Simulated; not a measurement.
## Do the potentials matter for GW? SiO2 (Quartz) at Γ

Aim: G0W0 levels of SiO2 (Quartz) at Γ with PAW set soft_1, hard PAW, norm-conserving and all-electron data.

Main program and level: unnamed code; G0W0 on PBE, plane waves, several kinds of atomic data.

## Step 1: Starting point

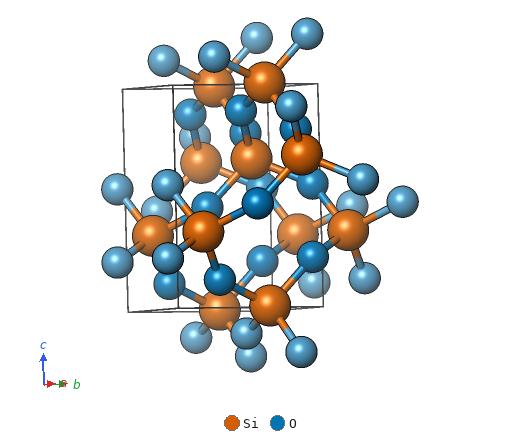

Start, viewed from a free direction; silicon orange, oxygen blue. 2×1×1 cells are drawn. Some periodic images of atoms are drawn too.

The cell and positions come from the Crystallography Open Database and are kept as given unless a step says otherwise.

## Step 2: PAW set soft_1 data

G0W0 replaces the xc potential by the self-energy, built once from these orbitals. Only a window of levels is corrected, while the sums run over the empty bands that the input names. This step takes PAW set soft_1 files.

This step: G0W0 on PBE, plane waves, PAW; PAW set soft_1.

File input.yaml:

```yaml
crystal:
  lattice:
    - [4.9158, 0.0, 0.0]
    - [-2.4579, 4.2572076799, 0.0]
    - [0.0, 0.0, 5.4091]
  atoms:
    - { symbol: Si, position: [0.5303, 0.0, 0.3333333333] }
    - { symbol: Si, position: [0.0, 0.5303, 0.6666666667] }
    - { symbol: Si, position: [0.4697, 0.4697, 0.0] }
    - { symbol: O, position: [0.1462, 0.4142, 0.881] }
    - { symbol: O, position: [0.5858, 0.732, 0.2143333333] }
    - { symbol: O, position: [0.268, 0.8538, 0.5476666667] }
    - { symbol: O, position: [0.4142, 0.1462, 0.119] }
    - { symbol: O, position: [0.732, 0.5858, 0.7856666667] }
    - { symbol: O, position: [0.8538, 0.268, 0.4523333333] }
kpoints:
  mp_grid: { grid: [3, 3, 2] }
hamiltonian:
  xc: pbe
  pseudopotentials: { kind: paw, paw: { folder: soft_1 } }
scf:
  occupations: { method: fixed }
gw:
  n_empty_bands: 472
  ecut_chi: 150.0
  qp_bands: [v6, c3]
  qp_kpoints: [[0, 0, 0]]
  screening: { model: contour_deformation }
```

On the command line:

```console
$ dft run input.yaml --threads 2 --pin off --max-ram 73728MiB --backend cuda --events-out ev --progress --plain --runs-dir out --devices 1 --max-vram 13GiB
```

Numbers of over 12 decimals in the logs are rounded to 6 here.

The program printed:

```text
GPUs: using 1 of 1 available (devices: 1).
Engine: dft, x86_64-unknown-linux-gnu
Pseudopotentials: kind: paw
Pseudopotential: Si, paw, valence charge 4, recommended cutoff 420 eV (normal), soft_1/Si.paw
Pseudopotential: O, paw, valence charge 6, recommended cutoff 420 eV (normal), soft_1/O.paw
Functional definition: PBE
  parameter kappa = 0.804
  parameter beta = 0.066725
  exchange = pbe_x(kappa = kappa, mu = beta*pi^2/3)
  correlation = pbe_c(beta = beta)
device memory: the entry about to start is reckoned to put 1.2 GiB on a device that reports 52.6 GiB free (of which the cap on the GPU budget leaves the run 13.0 GiB)
GPU FFT provider: cuFFT
GPU libraries: cuBLAS 13.8.2, cuFFT 12.4.0, cuSOLVER 12.3.4
Crystal: 9 atoms, lattice volume = 113.199 Å³
Basis set: ecut = 420 eV, 2209 PW (Γ)
Bands: 33, of which v1, the nominal top of the filled ones, is band 24 counted from 1 (23 counted from 0)
Symmetry: 6 space group operations
Space group: P3121 (ITA 152), of the structure as read, at distance tolerance 4.8e-5 Å
k-points: 6 of 18 (time reversal used)
Non-local potential: Si, projectors of the file, l = 0: 2, l = 1: 2, l = 2: 1
Non-local potential: O, projectors of the file, l = 0: 2, l = 1: 2, l = 2: 1
PAW form: soft (Blöchl's): semilocal exchange-correlation on the pseudo side does not see the compensation charge
PAW one-centre angular grid: Si, 110 points (default); XC on 64 Gauss nodes
PAW one-centre angular grid: O, 110 points (default); XC on 64 Gauss nodes
Initial density: superposition of atomic densities (chi_scale 0.1, normalization cell, long waves kept (reshape's long-wave potential 0.01 eV rms))
Initial wavefunctions: pseudopotential atomic-orbital guess
GPU buffer pool allocated for 51840 grid points (all kernels)
GPU transforms: local potential and band sums: pruned to the plane-wave sphere, on 36×36×40
Functional: x = pbe(κ = 0.804, μ = 0.219515), c = pbe(β = 0.066725)
SCF iter   1: F=—  HF=-5327.311008 eV  |F-HF|=—  |Δ(HF+E_count)|=         —  Δρ=1.35e-1  dr2=1.84e1  ethr=3.10e-3  ⟨swp⟩=5.0  Hψ=855  notcnv=0  defer=33
preconditioner: auto → Resta (q_TF=auto, 2.365 Å⁻¹)  ε∞=2.7  [insulator: Δε(μ)=7.406 eV  Ē_g=18.280 eV  n_scr=22 (ndim 8)  ℏωp=24.2 eV  f_vac=0.003  ε∞_Penn≈2.7]
SCF iter   2: F=—  HF=-5322.203520 eV  |F-HF|=—  |Δ(HF+E_count)|=    5.11e0  Δρ=4.39e-2  dr2=9.33e-1  ethr=3.10e-3  ⟨swp⟩=3.7  Hψ=537  notcnv=0  defer=34
SCF iter   3: F=—  HF=-5322.139390 eV  |F-HF|=—  |Δ(HF+E_count)|=   6.41e-2  Δρ=2.18e-2  dr2=2.99e-1  ethr=1.94e-3  ⟨swp⟩=2.0  Hψ=199  notcnv=0  defer=39
SCF iter   4: F=—  HF=-5322.157290 eV  |F-HF|=—  |Δ(HF+E_count)|=   1.79e-2  Δρ=1.61e-3  dr2=2.24e-3  ethr=6.22e-4  ⟨swp⟩=3.0  Hψ=344  notcnv=0  defer=39
SCF iter   5: F=—  HF=-5322.161753 eV  |F-HF|=—  |Δ(HF+E_count)|=   4.46e-3  Δρ=3.29e-4  dr2=1.36e-4  ethr=4.67e-6  ⟨swp⟩=3.0  Hψ=327  notcnv=0  defer=40
SCF iter   6: F=—  HF=-5322.161907 eV  |F-HF|=—  |Δ(HF+E_count)|=   1.54e-4  Δρ=6.47e-5  dr2=6.54e-6  ethr=2.83e-7  ⟨swp⟩=2.0  Hψ=313  notcnv=0  defer=40
SCF iter   7: F=—  HF=-5322.161922 eV  |F-HF|=—  |Δ(HF+E_count)|=   1.52e-5  Δρ=1.14e-5  dr2=1.34e-7  ethr=1.36e-8  ⟨swp⟩=2.0  Hψ=355  notcnv=0  defer=38
SCF iter   8: F=-5322.161922 eV  HF=-5322.161922 eV  |F-HF|=8.94e-9  |Δ(HF+E_count)|=   4.27e-7  Δρ=2.28e-6  dr2=6.06e-9  ethr=2.08e-10  ⟨swp⟩=14.2  Hψ=1096  notcnv=0
SCF 1 converged in 8 iterations: F = -5322.161922 eV  dr2 = 6.06e-9
[...]
device memory: the entry about to start is reckoned to put 1.7 GiB on a device that reports 50.6 GiB free (of which the cap on the GPU budget leaves the run 13.0 GiB)
NSCF: frozen V_eff on 6 k-points
[...]
device memory: the entry about to start is reckoned to put 4.4 GiB on a device that reports 50.5 GiB free (of which the cap on the GPU budget leaves the run 13.0 GiB)
NSCF: frozen V_eff on 6 k-points
G₀W₀ screening: q 1/6
[... further progress lines ...]
device memory: the entry about to start is reckoned to put 0.5 GiB on a device that reports 59.0 GiB free (of which the cap on the GPU budget leaves the run 13.0 GiB)
NSCF: frozen V_eff on 1 k-points
device memory: the entry about to start is reckoned to put 0.5 GiB on a device that reports 59.0 GiB free (of which the cap on the GPU budget leaves the run 13.0 GiB)
NSCF: frozen V_eff on 1 k-points
SCF converged after 8 iterations
Free energy (F): -5322.161922 eV
Harris-Foulkes:  -5322.161922 eV  (|F-HF|=8.94e-9)
Internal energy: -5322.161922 eV  (E = F + TS)
E sigma→0 (E₀):  -5322.161922 eV
Fermi energy:    2.506112 eV
--- Per-component energies (eV) ---
  E_band       = -207.012011
  E_kinetic    = 1170.188866
  E_local      = -2937.727147  (includes V_loc(G=0)·N_el)
  E_nonlocal   = 381.359970
  E_hartree    = 1076.154866
  E_xc         = -604.012589
  E_vxc        = -698.158918  (∫ρ·V_xc dr)
  E_paw        = -2519.155993  (= ΣΔE_a)
  E_vpaw       = -274.989428  (= ΣTr[D̂ρ^β])
  E_aug_tail   = 0.005007  (compensation charges beyond the density's cutoff)
  E_ewald      = -1888.974903
  E_smearing   = -0.000000  (= −TS)
  E_closure    = 0.000000  (closes the sum)
  Σ components = -5322.161922   (vs F -5322.161922, Δ=0.00e0)
--- Band table (eV; the first three rows and the last of 6) ---
  k-point 0: bands = [... 20 lower, 1.5080, 1.8207, 2.1931, 2.1931, 8.5061, 11.8295, 11.8295, 12.2835, ... 5 higher]
  k-point 1: bands = [... 20 lower, 1.3087, 2.2921, 2.2921, 2.4150, 10.4574, 10.4574, 11.5754, 12.2594, ... 5 higher]
  k-point 2: bands = [... 20 lower, 1.4887, 1.6801, 2.2619, 2.4159, 9.9334, 11.8350, 11.9630, 12.4526, ... 5 higher]
  k-point 5: bands = [... 20 lower, 1.5707, 1.7441, 1.9219, 1.9219, 11.5330, 12.3162, 12.3162, 12.6112, ... 5 higher]
--- G₀W₀: contour deformation, 6 samples at zero and on the imaginary axis and 1 off it, 18 q-points, 472 empty bands' worth ---
  eigenvalues of the whole cell's RPA ε∞ on this k-mesh (on a slab, of 1 + 4πα/V) = 2.3379, 2.3379, 2.3680; static W/v taken at q = 0 is 0.425468
  bands read: the sum over 496 bands ends inside a degenerate multiplet in 1 slot, whose members it reads at an even weight; the widest, k=1: bands 496 to 497 (counted from 1) at 1/2 each
    ik  band        ε_KS         Σx   Σc(E_QP)       V_xc       Z   E_QP_lin       E_QP  E_QP is
     0    19      1.0508   -26.1843     4.1690   -20.0628  0.8051    -0.9349    -0.9016  root
     0    20      1.5080   -25.9967     4.2242   -19.7992  0.8044    -0.4997    -0.4652  root
     0    21      1.5080   -25.9967     4.2242   -19.7992  0.8044    -0.4997    -0.4652  root
     0    22      1.8207   -26.4198     4.1941   -20.3098  0.8051    -0.1265    -0.0952  root
     0    23      2.1931   -26.3158     4.1149   -20.3259  0.8065     0.2892     0.3183  root
     0    24      2.1931   -26.3158     4.1149   -20.3259  0.8065     0.2892     0.3183  root
     0    25      8.5061    -7.7771    -3.4775   -12.4045  0.8655     9.6624     9.6559  root
     0    26     11.8295    -6.6091    -3.9447   -11.9548  0.8583    13.2422    13.2305  root
     0    27     11.8295    -6.6091    -3.9447   -11.9548  0.8583    13.2422    13.2305  root
```

Wall time 7.4 s (1 × NVIDIA H100 80GB HBM3 (shared by 6 runs) with 2 threads of AMD EPYC 7R13 (Zen 3), shared host); peak memory 1.3 GiB; 8.5 s of CPU time.

Numbers from this step:

```yaml
bands_summed: 496
rpa_eps_infinity_on_this_mesh_eigenvalues: 2.338, 2.338, 2.368
plane_waves_in_the_screening_matrix: 455
q_points_in_the_mesh: 18
least_direct_g0w0_gap_on_the_computed_points: 9.338 eV
```

## Step 3: Hard PAW data

This step: G0W0 on PBE, plane waves, PAW.

input.yaml: that of step 2 with these lines changed.

```diff
@@ -19,3 +19,3 @@
   xc: pbe
-  pseudopotentials: { kind: paw, paw: { folder: soft_1 } }
+  pseudopotentials: { kind: paw, source: dft }
 scf:
```

The program printed:

```text
GPUs: using 1 of 1 available (devices: 1).
[...]
GPU FFT provider: cuFFT
GPU libraries: cuBLAS 13.8.2, cuFFT 12.4.0, cuSOLVER 12.3.4
Crystal: 9 atoms, lattice volume = 113.199 Å³
Basis set: ecut = 930 eV, 7287 PW (Γ)
Bands: 33, of which v1, the nominal top of the filled ones, is band 24 counted from 1 (23 counted from 0)
[... 1 set-up line left out ...]
[...]
k-points: 6 of 18 (time reversal used)
[...]
GPU buffer pool allocated for 230400 grid points (all kernels)
[...]
SCF iter   1: F=—  HF=-5327.216448 eV  |F-HF|=—  |Δ(HF+E_count)|=         —  Δρ=1.37e-1  dr2=1.86e1  ethr=3.10e-3  ⟨swp⟩=6.0  Hψ=957  notcnv=0  defer=34
[...]
SCF iter   7: F=-5321.873252 eV  HF=-5321.873251 eV  |F-HF|=2.57e-7  |Δ(HF+E_count)|=   1.07e-5  Δρ=8.47e-6  dr2=7.58e-8  ethr=2.08e-10  ⟨swp⟩=15.3  Hψ=1366  notcnv=0
SCF 1 converged in 7 iterations: F = -5321.873252 eV  dr2 = 7.58e-8
[...]
NSCF: frozen V_eff on 6 k-points
[...]
G₀W₀ screening: q 1/6
[... further progress lines ...]
[...]
SCF converged after 7 iterations
Free energy (F): -5321.873252 eV
[...]
Internal energy: -5321.873252 eV  (E = F + TS)
E sigma→0 (E₀):  -5321.873252 eV
Fermi energy:    2.524862 eV
[...]
--- Band table (eV; the first three rows and the last of 6) ---
  k-point 0: bands = [... 20 lower, 1.5249, 1.8373, 2.2114, 2.2114, 8.5269, 11.8414, 11.8414, 12.2987, ... 5 higher]
  k-point 1: bands = [... 20 lower, 1.3243, 2.3100, 2.3100, 2.4341, 10.4775, 10.4775, 11.5878, 12.2724, ... 5 higher]
  k-point 2: bands = [... 20 lower, 1.5052, 1.6977, 2.2803, 2.4343, 9.9539, 11.8483, 11.9710, 12.4644, ... 5 higher]
  k-point 5: bands = [... 20 lower, 1.5876, 1.7612, 1.9401, 1.9401, 11.5415, 12.3306, 12.3306, 12.6288, ... 5 higher]
[...]
0    19      1.0657   -26.1253     4.1289   -20.0301  0.8049    -0.9344    -0.9005  root
     0    20      1.5249   -25.9841     4.1889   -19.7885  0.8043    -0.5174    -0.4817  root
     0    21      1.5249   -25.9841     4.1889   -19.7885  0.8043    -0.5174    -0.4817  root
     0    22      1.8373   -26.4106     4.1580   -20.3009  0.8050    -0.1470    -0.1143  root
     0    23      2.2114   -26.3053     4.0773   -20.3156  0.8064     0.2688     0.2991  root
     0    24      2.2114   -26.3053     4.0773   -20.3156  0.8064     0.2688     0.2991  root
     0    25      8.5269    -7.7810    -3.4783   -12.4121  0.8655     9.6862     9.6797  root
     0    26     11.8414    -6.5065    -3.9726   -11.8961  0.8581    13.2705    13.2585  root
     0    27     11.8414    -6.5065    -3.9726   -11.8961  0.8581    13.2705    13.2585  root
```

Elapsed: 8.8 s, on 1 × NVIDIA H100 80GB HBM3 (shared by 6 runs) with 2 threads; peak memory 1.7 GiB; 11 s of CPU time.

Numbers from this step:

```
bands summed                                 : 496
RPA ε∞ on this mesh (eigenvalues)            : 2.335, 2.335, 2.365
plane waves in the screening matrix          : 455
q-points in the mesh                         : 18
least direct G0W0 gap on the computed points : 9.381 eV
```

## Step 4: Norm-conserving data

This step: G0W0 on PBE, plane waves, norm-conserving pseudopotentials.

input.yaml: that of step 3 with these lines changed.

```diff
@@ -19,3 +19,3 @@
   xc: pbe
-  pseudopotentials: { kind: paw, source: dft }
+  pseudopotentials: { kind: nc }
 scf:
```

The program printed:

```text
GPUs: using 1 of 1 available (devices: 1).
[...]
GPU FFT provider: cuFFT
GPU libraries: cuBLAS 13.8.2, cuFFT 12.4.0, cuSOLVER 12.3.4
Crystal: 9 atoms, lattice volume = 113.199 Å³
Basis set: ecut = 1240 eV, 11221 PW (Γ)
Bands: 33, of which v1, the nominal top of the filled ones, is band 24 counted from 1 (23 counted from 0)
[... 1 set-up line left out ...]
[...]
k-points: 6 of 18 (time reversal used)
[...]
0    22      1.8370   -26.4318     4.1719   -20.3105  0.8048    -0.1450    -0.1124  root
     0    23      2.2050   -26.3311     4.0923   -20.3265  0.8063     0.2625     0.2928  root
     0    24      2.2050   -26.3311     4.0923   -20.3265  0.8063     0.2625     0.2928  root
     0    25      8.5270    -7.8085    -3.4789   -12.4499  0.8654     9.6961     9.6895  root
     0    26     11.8304    -6.6056    -3.9549   -11.9610  0.8582    13.2427    13.2309  root
     0    27     11.8304    -6.6056    -3.9549   -11.9610  0.8582    13.2427    13.2309  root
[key lines of the parts left out:]
SCF converged after 8 iterations
Free energy (F): -3140.812145 eV
Fermi energy:    2.519909 eV
```

Elapsed: 11 s, on 1 × NVIDIA H100 80GB HBM3 (shared by 6 runs) with 2 threads; peak memory 2 GiB; 14 s of CPU time.

This step gave:

- bands summed: 496
- RPA ε∞ on this mesh (eigenvalues): 2.337, 2.337, 2.367
- plane waves in the screening matrix: 455
- least direct G0W0 gap on the computed points: 9.397 eV

## Step 5: All-electron data

This step: G0W0 on PBE, plane waves, all-electron datasets made for the crystal.

input.yaml: that of step 4 with these lines changed.

```diff
@@ -19,3 +19,3 @@
   xc: pbe
-  pseudopotentials: { kind: nc }
+  pseudopotentials: { kind: all_electron }
 scf:
```

The program printed:

```text
GPUs: using 1 of 1 available (devices: 1).
[...]
GPU FFT provider: cuFFT
GPU libraries: cuBLAS 13.8.2, cuFFT 12.4.0, cuSOLVER 12.3.4
Crystal: 9 atoms, lattice volume = 113.199 Å³
Basis set: ecut = 2640 eV, 34911 PW (Γ), exchange–correlation on 180×180×192 points (8 copies of the dense FFT grid, shifted against one another)
Bands: 54, of which v1, the nominal top of the filled ones, is band 45 counted from 1 (44 counted from 0)
[...]
0    43      2.7415   -26.4169     4.1632   -20.3019  0.8058     0.7573     0.7897  root
     0    44      3.1153   -26.3132     4.0859   -20.3167  0.8072     1.1746     1.2047  root
     0    45      3.1153   -26.3132     4.0859   -20.3167  0.8072     1.1746     1.2047  root
     0    46      9.4336    -7.7703    -3.5176   -12.3977  0.8663    10.5494    10.5434  root
     0    47     12.7437    -6.5729    -4.0160   -11.9263  0.8592    14.0917    14.0812  root
     0    48     12.7437    -6.5729    -4.0160   -11.9263  0.8592    14.0917    14.0812  root
[key lines of the parts left out:]
SCF converged after 8 iterations
Free energy (F): -35977.146903 eV
Fermi energy:    3.429058 eV
```

Run time: 18 s. Hardware: 1 × NVIDIA H100 80GB HBM3 (shared by 6 runs) with 2 threads; peak memory 3.8 GiB.

Numbers from this step:

```yaml
bands_summed: 517
rpa_eps_infinity_on_this_mesh_eigenvalues: 2.349, 2.349, 2.380
plane_waves_in_the_screening_matrix: 455
least_direct_g0w0_gap_on_the_computed_points: 9.339 eV
```

## Step 6: The levels at Γ

PBE levels at Γ, in eV from the top filled level at Γ, which need not be the valence top:

```
band  PAW set soft_1  hard PAW  norm-conserving  all-electron
  v6          -1.142    -1.146           -1.149        -1.148
  v5          -0.685    -0.686           -0.680        -0.687
  v4          -0.685    -0.686           -0.680        -0.687
  v3          -0.372    -0.374           -0.368        -0.374
  v2           0.000     0.000            0.000         0.000
  v1           0.000     0.000            0.000         0.000
  c1           6.313     6.316            6.322         6.318
  c2           9.636     9.630            9.625         9.628
  c3           9.636     9.630            9.625         9.628
```

G0W0 levels at Γ, in eV from the top filled level at Γ, which need not be the valence top:

```
band  PAW set soft_1  hard PAW  norm-conserving  all-electron
  v6          -1.220    -1.200           -1.225        -1.227
  v5          -0.784    -0.781           -0.774        -0.782
  v4          -0.784    -0.781           -0.774        -0.782
  v3          -0.414    -0.413           -0.405        -0.415
  v2           0.000     0.000            0.000         0.000
  v1           0.000     0.000            0.000         0.000
  c1           9.338     9.381            9.397         9.339
  c2          12.912    12.959           12.938        12.877
  c3          12.912    12.959           12.938        12.877
```

Times are wall times on 1 × NVIDIA H100 80GB HBM3 (shared by 6 runs) with 2 threads of AMD EPYC 7R13 (Zen 3), shared host, good to a factor of about two.

```
           data  cutoff (eV)  plane waves  electrons   time  host memory (GiB)
 PAW set soft_1          420         2209       48.0  7.4 s                1.3
       hard PAW          930         7287       48.0  8.8 s                1.7
norm-conserving         1240        11221       48.0   11 s                2.0
   all-electron         2640        34911       90.0   18 s                3.8
```

## Step 7: Summary of results

| Item | Value |
| --- | --- |
| PAW set soft_1 | direct gap at Γ 9.34 eV (start 6.31 eV) |
| hard PAW | direct gap at Γ 9.38 eV (start 6.32 eV) |
| norm-conserving | direct gap at Γ 9.40 eV (start 6.32 eV) |
| all-electron | direct gap at Γ 9.34 eV (start 6.32 eV) |
| settings | 3×3×2 mesh, 472 empty bands, screening to 150 eV |

Against the all-electron run, the direct G0W0 gap at Γ differs by −0.001 eV (PAW set soft_1), +0.04 eV (hard PAW) and +0.06 eV (norm-conserving), and the starting gap by −0.01, −0.003 and +0.004 eV. The largest difference in any level is +0.08 eV, for c2 on hard PAW data. All runs share mesh, empty bands and screening cutoff, which are modest; harder data converge more slowly in bands, so part of the differences is basis error.

[Paths, hosts, dates, memory and timing lines, banners, echoed tables and standing remarks are left out of the program output.]

[Logs are printed without paths, hosts, clocks, repeated set-up lines and the standing remarks that a program may print on its own settings, such as how far it seeks lower states.]

[Runs of the session that timed out or met a known fault of the program may be left out.]

[Cells called generated may have been cut or substituted from an entry of the Crystallography Open Database or the Materials Project.]

[Hosts, paths, dates, database ids (printed as entryN), source tags and the programs' standing remarks are cut or masked in the printed files.]
